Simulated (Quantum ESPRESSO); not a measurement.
# Phonons of AgBr

AgBr, cubic, space group Fm3̄m (No. 225); a = 5.584 Å. The plot shows phonons computed with LDA in Quantum ESPRESSO from force constants that density-functional perturbation theory gave on 4 × 4 × 4 wavevectors (a plane-wave cutoff of 544 eV and 12 × 12 × 12 k-points), at the computed lattice constants. The density of states beside it is slightly smoothed.

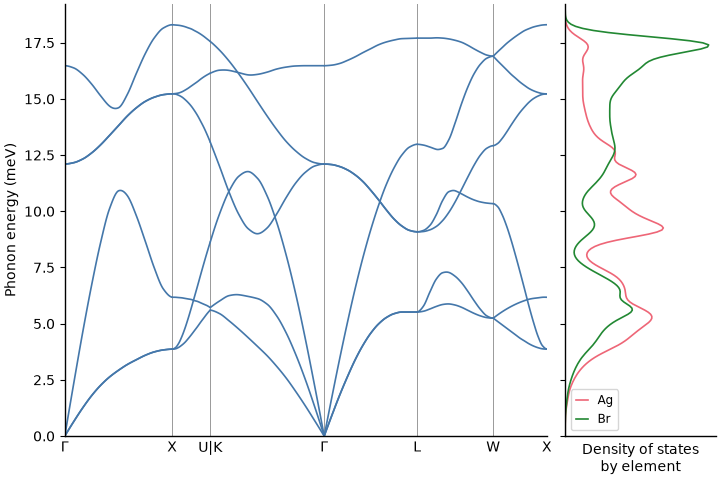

The highest frequency on these lines is 18.3 meV, at X. Half of the modes lie below 10.4 meV. The slopes of the acoustic branches next to Γ give speeds of sound towards X of 1.0 km/s for the two transverse waves and 3.8 km/s for the longitudinal one. Along Γ–X, for example, the two lowest branches coincide: they are the transverse acoustic pair, which reaches 3.9 meV at X.

Wall times in the study that this comes from, which may hold more runs than are used here (LDA, AgBr, 2 atoms, k-mesh 12×12×12, cutoff 40 Ry), on shared hosts:

| program | run | q-mesh | hardware | wall time |
| --- | --- | --- | --- | --- |
| Quantum ESPRESSO's pw.x | SCF | – | 4 MPI ranks of Arm Neoverse V2 | 4.4 s |
| Quantum ESPRESSO's ph.x | phonons by linear response | 4×4×4 | 4 MPI ranks of Arm Neoverse V2 | 30 min |
| Quantum ESPRESSO's matdyn.x | phonon dispersion | 4×4×4 | 1 thread of Arm Neoverse V2 | 0.48 s |

Each time is that of one step. Some steps read the files of earlier runs, which need not all be listed here.

[This study's Quantum ESPRESSO runs used version 7.5.]
